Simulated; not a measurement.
CH4OTe: single-point calculation

System: CH4OTe.
Method: RHF-CCSD(T), frozen core/def2-TZVPP.

The geometry comes from this level: PBE0-D4/def2-TZVP.

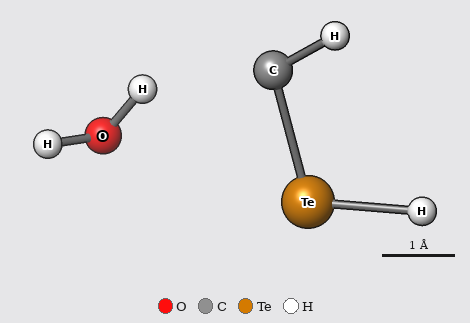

**Figure 1.** The structure as given in the input (ball-and-stick view, seen at a tilt). Bond lengths as drawn: C–H 1.10 Å, C–Te 1.98 Å, H–O 0.96 to 0.98 Å and H–Te 1.69 Å.

**The input**
```yaml
crystal:
  periodic: [false, false, false]
  atoms:
    - {symbol: O, position_ang: [-2.015320, -0.008470, -1.117316]}
    - {symbol: C, position_ang: [0.021549, 0.014732, 0.924108]}
    - {symbol: Te, position_ang: [1.087870, -0.283644, -0.711554]}
    - {symbol: H, position_ang: [-2.618839, -0.754141, -1.113725]}
    - {symbol: H, position_ang: [0.708001, 0.101844, 1.780677]}
    - {symbol: H, position_ang: [-1.683935, 0.063569, -0.201461]}
    - {symbol: H, position_ang: [2.681341, -0.298019, -0.148669]}
basis:
  gaussian: {orbitals: def2-TZVPP}
correlation: {method: ccsd_t}
```

Run as:
```bash
dft run in.yaml --threads 2 --pin off --events-out ev --progress --plain --max-ram 4352MiB
```

**The program's output**
```
Functional definition: HF
  name "HF"
  cite "Fock, Z. Phys. 61, 126 (1930) doi:10.1007/BF01340294"
  parent pbe
  exchange = exact_x
  correlation = 0
1182 factors; integrals over basis functions are off by at most 1.0e-3 eV
mean field evaluation 1: about -10390.4497 eV, gradient 3.9e1 eV
mean field evaluation 2: about -10390.6082 eV, gradient 3.9e1 eV
mean field evaluation 4: about -10394.1291 eV, gradient 3.8e0 eV
mean field evaluation 8: about -10394.2584 eV, gradient 8.4e-1 eV
mean field evaluation 16: about -10394.2740 eV, gradient 1.9e-6 eV
mean field -10394.27397390 eV, -381.9825230488 hartree, gradient 1.9e-6 eV, S^2 0.000000; 0 other end points of the search recorded, 0 dependent functions left out; unrestricted orbitals would lower it
6 core orbitals not correlated: weight in the atoms' cores, before any rotation towards them, 1.000 or more for the frozen orbitals, at most 0.000 for the correlated occupied ones
reference -10394.27397390 eV, -381.9825230488 hartree; 15, 15 occupied and 147, 147 virtual orbitals, 1182 factors
second order -24.08528214 eV of doubles, -0.00000000 eV of singles
cycle   1  -23.29517180 eV  change    7.9e-1 eV  update   1.3e-1
cycle   2  -23.94046541 eV  change   -6.5e-1 eV  update   4.5e-2
cycle   3  -24.12198678 eV  change   -1.8e-1 eV  update   3.5e-2
cycle   4  -24.08400453 eV  change    3.8e-2 eV  update   1.5e-2
cycle   5  -24.08029522 eV  change    3.7e-3 eV  update   8.3e-3
cycle   6  -24.08749148 eV  change   -7.2e-3 eV  update   2.5e-3
cycle   7  -24.08607767 eV  change    1.4e-3 eV  update   8.7e-4
cycle   8  -24.08577785 eV  change    3.0e-4 eV  update   3.4e-4
cycle   9  -24.08600754 eV  change   -2.3e-4 eV  update   1.5e-4
cycle  10  -24.08603339 eV  change   -2.6e-5 eV  update   5.9e-5
cycle  11  -24.08596660 eV  change    6.7e-5 eV  update   2.5e-5
cycle  12  -24.08599948 eV  change   -3.3e-5 eV  update   1.1e-5
cycle  13  -24.08600070 eV  change   -1.2e-6 eV  update   4.7e-6
```

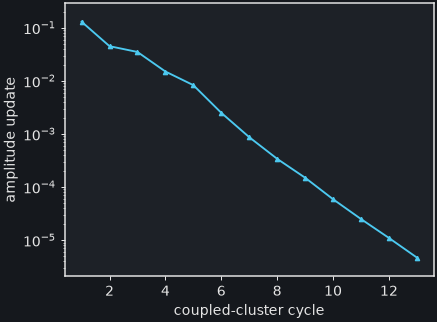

**Figure 2.** Convergence of the coupled-cluster equations: amplitude update against the coupled-cluster cycle. The residual falls at every step.

```
perturbative correction -0.83933887 eV, -0.0308451346 hartree
Total energy: -10419.19931347 eV, -382.8985123831 hartree
```

**Results in brief**

| quantity | value |
| --- | --- |
| outcome | converged |
| total energy | −10419.1993 eV |
| mean-field energy | −10394.2740 eV |
| CCSD correlation | −24.0860 eV |
| (T) correction | −0.8393 eV |
| T1 diagnostic | 0.024 |
| SCF solution under orbital rotations | stable within restricted orbitals |
| hardware | 2 threads of Intel Xeon, 15 GiB of memory available, shared host |
| wall time | 21 s (CPU time 40 s) |
| peak memory | 1.7 GiB |
